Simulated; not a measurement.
**Run report: TaO₄ (charge −2), geometry relaxation**

TaO₄, charge −2, multiplicity 2, computed with UKS PBE0-D4/def2-SVPD.

The geometry: PBE0-D4/def2-SVPD start. Figures and captions count atoms from 1; the log counts them from 0 in places.

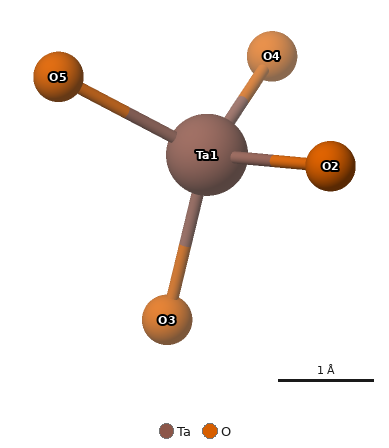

**Figure 1.** The starting structure (ball-and-stick view, seen at a tilt; atoms are numbered from 1 in the order of the input). Sticks mark near contacts. Bond lengths as drawn: O–Ta 1.89 Å.

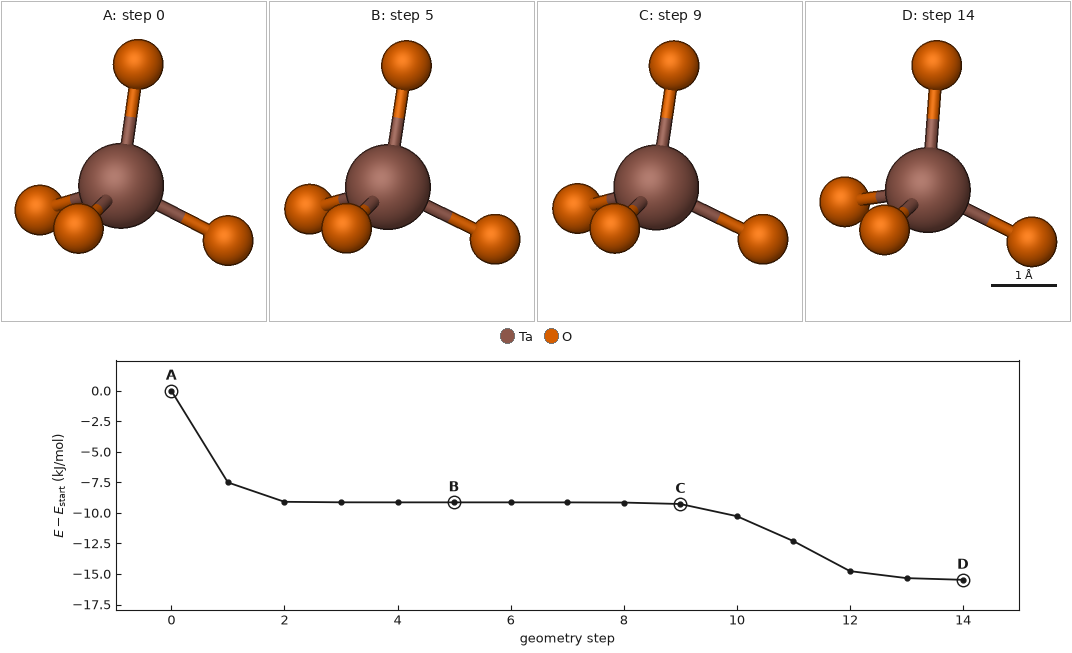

**Figure 2.** Frames of the relaxation (ball-and-stick view, seen at a tilt) above the curves, on which the letters mark them (the first geometry is step 0 here and step 1 in the log).

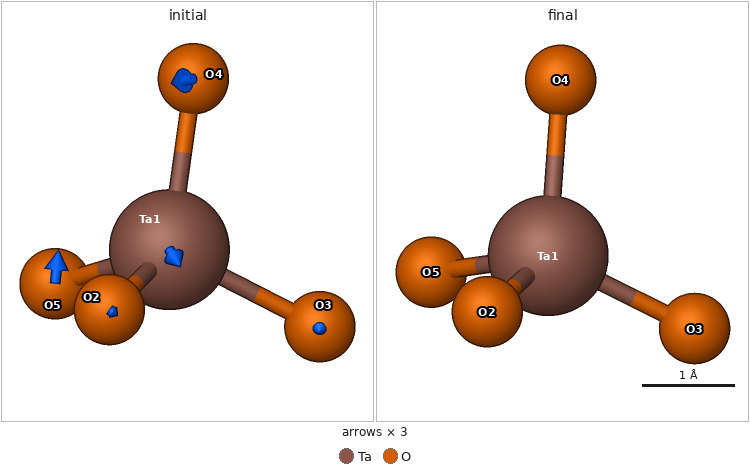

**Figure 3.** Before (left) and after (right) the relaxation, at one scale (ball-and-stick view, seen at a tilt). The blue arrows give the displacements, magnified 3 times. Over 14 geometry steps the energy falls by 15.5 kJ/mol. The largest force component goes from 2.6 to 0.0077 eV/Å. The largest moves after the best rigid fit, 0.13 Å, are those of O4 and O5. Largest moves by element: O 0.13 Å, Ta 0.09 Å. Among the contacts that change: Ta1–O2 1.893 → 1.838 Å, Ta1–O4 1.893 → 1.924 Å. Among the angles that change: O4–Ta1–O5 109.5° → 97.7°, O2–Ta1–O3 109.5° → 111.7°. (Atoms are counted from 1 in the order of the input.)

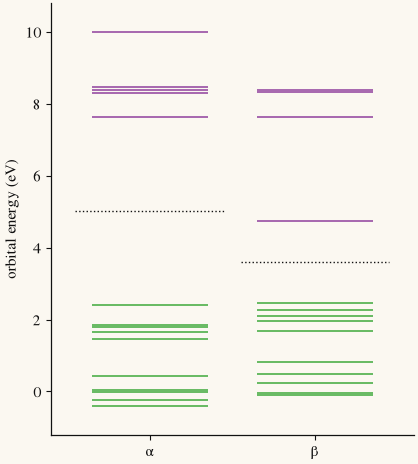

**Figure 4.** Orbital energies near the frontier for α and β spins; the dotted line parts filled from empty levels, and levels within 0.02 eV of each other stand side by side. α: highest filled 2.42 eV, lowest empty 7.62 eV, 5.20 eV apart; β: highest filled 2.45 eV, lowest empty 4.73 eV, 2.28 eV apart.

These pictures come from the run below.

**Input file**
```yaml
crystal:
  periodic: [false, false, false]
  atoms:
    - {symbol: Ta, position_ang: [-0.000004, -0.000007, -0.000001]}
    - {symbol: O, position_ang: [0.011229, -0.019049, 1.893223]}
    - {symbol: O, position_ang: [1.781301, 0.011092, -0.641597]}
    - {symbol: O, position_ang: [-0.900243, 1.549841, -0.610223]}
    - {symbol: O, position_ang: [-0.892282, -1.541867, -0.641393]}
basis:
  gaussian: {orbitals: def2-SVPD}
total_charge: -2
magnetization: {spin_polarized: true, initial_magnetization: 1}
hamiltonian: {xc: pbe0, dispersion: d4}
scf: {lower_state_search: "off"}
output: {orbitals: {seedname: orbitals}}
relax: {f_tol: 0.02, max_steps: 100}
```

Command:
```bash
dft run in.yaml --threads 4 --pin off --events-out ev --progress --plain --max-ram 3916MiB
```

**Output**
```
Functional definition: PBE0
  name "PBE0"
  cite "Adamo & Barone, J. Chem. Phys. 110, 6158 (1999) doi:10.1063/1.478522"
  cite "Perdew, Burke & Ernzerhof, Phys. Rev. Lett. 77, 3865 (1996) doi:10.1103/PhysRevLett.77.3865"
  parent pbe
  parameter a = 0.25
  parameter kappa = 0.804
  parameter beta = 0.06672455060314922
  exchange = (1 - a)*pbe_x(kappa = kappa, mu = beta*pi^2/3) + a*exact_x
  correlation = pbe_c(beta = beta)
these checks for a lower state are left out or cut short: stability, starts, cluster_reference, orbital_swaps, neighbouring_geometries, increment
1087 factors; their error is unknown
mean field evaluation 1: about -9722.5414 eV, gradient 3.0e1 eV
mean field evaluation 2: about -9694.1009 eV, gradient 9.5e1 eV
mean field evaluation 4: about -9726.2398 eV, gradient 1.3e1 eV
mean field evaluation 8: about -9726.9160 eV, gradient 1.4e-1 eV
mean field evaluation 16: about -9726.9830 eV, gradient 6.7e-2 eV
mean field -9727.01022041 eV, -357.4610323958 hartree, gradient 8.4e-6 eV, S^2 0.792985; 0 other end points of the search recorded, 0 dependent functions left out
the calculation of the forces begins
reference -9727.01025073 eV, -357.4610335099 hartree; 24, 23 occupied and 103, 104 virtual orbitals, 1087 factors
relax step   1: F+E_penalty+E_count = -9727.14196200 eV  Δ(F+E_penalty+E_count) = +0.000e0 eV  max|allowed force component| = 2.638e0 eV/Å  Δτ_max = 0.0000 Å  (106 SCF iters, accepted)
these checks for a lower state are left out or cut short: stability, starts, cluster_reference, orbital_swaps, neighbouring_geometries, increment
1087 factors; their error is unknown
mean field evaluation 32: about -9726.5684 eV, gradient 1.0e2 eV
mean field -9727.08665652 eV, -357.4638413708 hartree, gradient 3.0e-6 eV, S^2 0.794793; 0 other end points of the search recorded, 0 dependent functions left out
[... from here on the field's lines of each further geometry are left out, up to the last ...]
relax step   2: F+E_penalty+E_count = -9727.21975787 eV  Δ(F+E_penalty+E_count) = -7.780e-2 eV  max|allowed force component| = 8.479e-1 eV/Å  Δτ_max = 0.0869 Å  (31 SCF iters, accepted)
relax step   3: F+E_penalty+E_count = -9727.23619265 eV  Δ(F+E_penalty+E_count) = -1.643e-2 eV  max|allowed force component| = 1.033e-1 eV/Å  Δτ_max = 0.0298 Å  (33 SCF iters, accepted)
relax step   4: F+E_penalty+E_count = -9727.23661730 eV  Δ(F+E_penalty+E_count) = -4.246e-4 eV  max|allowed force component| = 4.216e-2 eV/Å  Δτ_max = 0.0057 Å  (30 SCF iters, accepted)
relax step   5: F+E_penalty+E_count = -9727.23665358 eV  Δ(F+E_penalty+E_count) = -3.628e-5 eV  max|allowed force component| = 2.836e-3 eV/Å  Δτ_max = 0.0015 Å  (33 SCF iters, accepted)
relax step   6: F+E_penalty+E_count = -9727.23665403 eV  Δ(F+E_penalty+E_count) = -4.480e-7 eV  max|allowed force component| = 4.733e-3 eV/Å  Δτ_max = 0.0001 Å  (26 SCF iters, accepted)
relax step   7: F+E_penalty+E_count = -9727.23665659 eV  Δ(F+E_penalty+E_count) = -2.561e-6 eV  max|allowed force component| = 1.636e-2 eV/Å  Δτ_max = 0.0003 Å  (40 SCF iters, accepted)
relax step   8: F+E_penalty+E_count = -9727.23667543 eV  Δ(F+E_penalty+E_count) = -1.884e-5 eV  max|allowed force component| = 4.511e-2 eV/Å  Δτ_max = 0.0008 Å  (44 SCF iters, accepted)
relax step   9: F+E_penalty+E_count = -9727.23682225 eV  Δ(F+E_penalty+E_count) = -1.468e-4 eV  max|allowed force component| = 1.272e-1 eV/Å  Δτ_max = 0.0022 Å  (45 SCF iters, accepted)
relax step  10: F+E_penalty+E_count = -9727.23805513 eV  Δ(F+E_penalty+E_count) = -1.233e-3 eV  max|allowed force component| = 3.738e-1 eV/Å  Δτ_max = 0.0064 Å  (47 SCF iters, accepted)
relax step  11: F+E_penalty+E_count = -9727.24838182 eV  Δ(F+E_penalty+E_count) = -1.033e-2 eV  max|allowed force component| = 9.254e-1 eV/Å  Δτ_max = 0.0194 Å  (53 SCF iters, accepted)
relax step  12: F+E_penalty+E_count = -9727.26953047 eV  Δ(F+E_penalty+E_count) = -2.115e-2 eV  max|allowed force component| = 1.154e0 eV/Å  Δτ_max = 0.0455 Å  (54 SCF iters, accepted)
relax step  13: F+E_penalty+E_count = -9727.29500599 eV  Δ(F+E_penalty+E_count) = -2.548e-2 eV  max|allowed force component| = 5.293e-1 eV/Å  Δτ_max = 0.0487 Å  (41 SCF iters, accepted)
the calculation of the forces begins
reference -9727.16820821 eV, -357.4668383403 hartree; 24, 23 occupied and 103, 104 virtual orbitals, 1087 factors
relax step  14: F+E_penalty+E_count = -9727.30093810 eV  Δ(F+E_penalty+E_count) = -5.932e-3 eV  max|allowed force component| = 2.958e-1 eV/Å  Δτ_max = 0.0150 Å  (41 SCF iters, accepted)
these checks for a lower state are left out or cut short: stability, starts, cluster_reference, orbital_swaps, neighbouring_geometries, increment
1087 factors; their error is unknown
mean field -9727.16943821 eV, -357.4668835418 hartree, gradient 3.9e-6 eV, S^2 0.789817; 0 other end points of the search recorded, 0 dependent functions left out
the calculation of the forces begins
reference -9727.16946795 eV, -357.4668846349 hartree; 24, 23 occupied and 103, 104 virtual orbitals, 1087 factors
relax step  15: F+E_penalty+E_count = -9727.30238752 eV  Δ(F+E_penalty+E_count) = -1.449e-3 eV  max|allowed force component| = 7.721e-3 eV/Å  Δτ_max = 0.0073 Å  (38 SCF iters, accepted)
Total energy: -9727.30241727 eV, -357.4717704321 hartree
Atom 0 at     0.076230    -0.002273     0.053125 Å, force    -0.007721     0.004614    -0.002844 eV/Å
Atom 1 at     0.049707    -0.019064     1.891329 Å, force     0.004974    -0.001690    -0.005605 eV/Å
Atom 2 at     1.794382     0.011008    -0.601054 Å, force    -0.004428    -0.003619     0.005582 eV/Å
Atom 3 at    -0.964006     1.451936    -0.657566 Å, force     0.001235     0.000898     0.000944 eV/Å
Atom 4 at    -0.956311    -1.441596    -0.685824 Å, force     0.005940    -0.000204     0.001922 eV/Å
Dipole moment:    -0.108326     0.007295    -0.075968 e Å
Checks for a lower state left out: stability, starts, cluster_reference, orbital_swaps, neighbouring_geometries, increment
```

**Trajectory as extended XYZ (Å, eV, eV/Å), 15 frames, from step=1 to step=15**
```
5
Properties=species:S:1:pos:R:3:forces:R:3 step=1 energy=-9727.14196
Ta    0.0000    0.0000    0.0000    0.0159  -0.0267   2.6384
O     0.0112   -0.0190    1.8932   -0.0117   0.0197  -1.9638
O     1.7813    0.0111   -0.6416   -0.1951   0.0017  -0.2237
O    -0.9002    1.5498   -0.6102    0.0958  -0.1651  -0.2272
O    -0.8923   -1.5419   -0.6414    0.0951   0.1704  -0.2237
5
Properties=species:S:1:pos:R:3:forces:R:3 step=2 energy=-9727.21976
Ta    0.0005   -0.0009    0.0869   -0.0048   0.0084  -0.8479
O     0.0114   -0.0193    1.9164    0.0014  -0.0023   0.2308
O     1.7339    0.0113   -0.6780    0.0026  -0.0021   0.2058
O    -0.8768    1.5094   -0.6475    0.0004  -0.0007   0.2056
O    -0.8690   -1.5005   -0.6778    0.0004  -0.0034   0.2057
5
Properties=species:S:1:pos:R:3:forces:R:3 step=3 energy=-9727.23619
Ta    0.0003   -0.0006    0.0571    0.0009  -0.0008   0.0670
O     0.0112   -0.0191    1.8929   -0.0006   0.0010  -0.1033
O     1.7514    0.0112   -0.6603    0.0224  -0.0001   0.0121
O    -0.8854    1.5242   -0.6295   -0.0114   0.0195   0.0123
O    -0.8776   -1.5158   -0.6601   -0.0112  -0.0197   0.0119
5
Properties=species:S:1:pos:R:3:forces:R:3 step=4 energy=-9727.23662
Ta    0.0003   -0.0005    0.0542    0.0013  -0.0006   0.0422
O     0.0112   -0.0190    1.8872   -0.0002   0.0003  -0.0330
O     1.7543    0.0112   -0.6575    0.0131   0.0001  -0.0029
O    -0.8869    1.5267   -0.6266   -0.0071   0.0120  -0.0031
O    -0.8790   -1.5183   -0.6573   -0.0070  -0.0119  -0.0032
5
Properties=species:S:1:pos:R:3:forces:R:3 step=5 energy=-9727.23665
Ta    0.0004   -0.0005    0.0538    0.0023  -0.0004   0.0022
O     0.0112   -0.0190    1.8857   -0.0001   0.0000  -0.0028
O     1.7554    0.0112   -0.6568   -0.0025   0.0000   0.0008
O    -0.8874    1.5276   -0.6260    0.0000  -0.0006  -0.0002
O    -0.8796   -1.5193   -0.6567    0.0002   0.0009   0.0000
5
Properties=species:S:1:pos:R:3:forces:R:3 step=6 energy=-9727.23665
Ta    0.0004   -0.0006    0.0538    0.0047  -0.0008  -0.0003
O     0.0112   -0.0190    1.8856   -0.0001   0.0000   0.0008
O     1.7553    0.0112   -0.6568   -0.0020   0.0001   0.0010
O    -0.8874    1.5275   -0.6260   -0.0015   0.0014  -0.0009
O    -0.8796   -1.5192   -0.6567   -0.0012  -0.0007  -0.0006
5
Properties=species:S:1:pos:R:3:forces:R:3 step=7 energy=-9727.23666
Ta    0.0007   -0.0006    0.0539    0.0164  -0.0025  -0.0054
O     0.0113   -0.0190    1.8856   -0.0003   0.0000   0.0073
O     1.7553    0.0112   -0.6566   -0.0049   0.0004   0.0034
O    -0.8875    1.5273   -0.6261   -0.0060   0.0063  -0.0031
O    -0.8797   -1.5189   -0.6568   -0.0052  -0.0041  -0.0021
5
Properties=species:S:1:pos:R:3:forces:R:3 step=8 energy=-9727.23668
Ta    0.0013   -0.0007    0.0541    0.0451  -0.0067  -0.0149
O     0.0116   -0.0190    1.8855   -0.0009  -0.0001   0.0200
O     1.7552    0.0113   -0.6562   -0.0136   0.0009   0.0093
O    -0.8879    1.5267   -0.6264   -0.0164   0.0171  -0.0085
O    -0.8802   -1.5182   -0.6569   -0.0142  -0.0113  -0.0059
5
Properties=species:S:1:pos:R:3:forces:R:3 step=9 energy=-9727.23682
Ta    0.0031   -0.0010    0.0546    0.1272  -0.0167  -0.0423
O     0.0123   -0.0192    1.8851   -0.0026  -0.0002   0.0560
O     1.7550    0.0117   -0.6551   -0.0383   0.0022   0.0264
O    -0.8889    1.5250   -0.6272   -0.0460   0.0463  -0.0234
O    -0.8816   -1.5165   -0.6574   -0.0403  -0.0316  -0.0167
5
Properties=species:S:1:pos:R:3:forces:R:3 step=10 energy=-9727.23805
Ta    0.0082   -0.0017    0.0559    0.3738  -0.0346  -0.1297
O     0.0144   -0.0194    1.8840   -0.0081  -0.0010   0.1640
O     1.7546    0.0125   -0.6518   -0.1124   0.0034   0.0795
O    -0.8918    1.5202   -0.6294   -0.1335   0.1240  -0.0639
O    -0.8854   -1.5115   -0.6586   -0.1199  -0.0919  -0.0499
5
Properties=species:S:1:pos:R:3:forces:R:3 step=11 energy=-9727.24838
Ta    0.0234   -0.0036    0.0596    0.9254  -0.0301  -0.4589
O     0.0205   -0.0202    1.8807   -0.0204  -0.0045   0.5288
O     1.7537    0.0145   -0.6419   -0.2255  -0.0054   0.2033
O    -0.9009    1.5055   -0.6359   -0.3523   0.2812  -0.1428
O    -0.8967   -1.4962   -0.6626   -0.3271  -0.2413  -0.1305
5
Properties=species:S:1:pos:R:3:forces:R:3 step=12 energy=-9727.26953
Ta    0.0577   -0.0059    0.0653    0.2140   0.0125  -0.9092
O     0.0350   -0.0212    1.8746    0.0182  -0.0084   1.1541
O     1.7573    0.0160   -0.6185    0.4354  -0.0164   0.0019
O    -0.9265    1.4717   -0.6491   -0.3482   0.2994  -0.1185
O    -0.9235   -1.4607   -0.6722   -0.3194  -0.2872  -0.1283
5
Properties=species:S:1:pos:R:3:forces:R:3 step=13 energy=-9727.29501
Ta    0.0810   -0.0002    0.0567   -0.3880  -0.0116  -0.2966
O     0.0519   -0.0200    1.8810    0.0193   0.0008   0.5293
O     1.7862    0.0065   -0.5952    0.4801   0.0180  -0.1541
O    -0.9672    1.4465   -0.6578   -0.0437   0.1066  -0.0358
O    -0.9519   -1.4327   -0.6848   -0.0677  -0.1139  -0.0428
5
Properties=species:S:1:pos:R:3:forces:R:3 step=14 energy=-9727.30094
Ta    0.0700   -0.0005    0.0508    0.2958  -0.0086   0.0678
O     0.0497   -0.0187    1.8922   -0.0249   0.0011  -0.1366
O     1.7963    0.0083   -0.6024   -0.2426   0.0077   0.0731
O    -0.9637    1.4585   -0.6554   -0.0089  -0.0108  -0.0043
O    -0.9524   -1.4477   -0.6853   -0.0195   0.0106   0.0001
5
Properties=species:S:1:pos:R:3:forces:R:3 step=15 energy=-9727.30239
Ta    0.0762   -0.0023    0.0531   -0.0077   0.0046  -0.0028
O     0.0497   -0.0191    1.8913    0.0050  -0.0017  -0.0056
O     1.7944    0.0110   -0.6011   -0.0044  -0.0036   0.0056
O    -0.9640    1.4519   -0.6576    0.0012   0.0009   0.0009
O    -0.9563   -1.4416   -0.6858    0.0059  -0.0002   0.0019
```

**Key numbers**

| quantity | value |
| --- | --- |
| outcome | converged |
| total energy | −9727.3024 eV |
| mean-field energy | −9727.1695 eV |
| dispersion energy | −0.1329 eV |
| ⟨S²⟩ | 0.790 |
| HOMO (either spin) | 2.45 eV |
| LUMO (either spin) | 4.73 eV |
| largest force (length of the vector) at the end | 0.009 eV/Å |
| hardware | 4 threads of Arm Neoverse V2, 95 GiB of memory available, shared host |
| wall time | 36 s (CPU time 2.3 min) |
| peak memory | 0.37 GiB |

A multiply charged ion in the gas phase: its levels are not those in solution or in a crystal. The highest filled orbital lies above zero: either the extra electron isn't bound at this level, or the self-interaction error of the functional lifts the level.
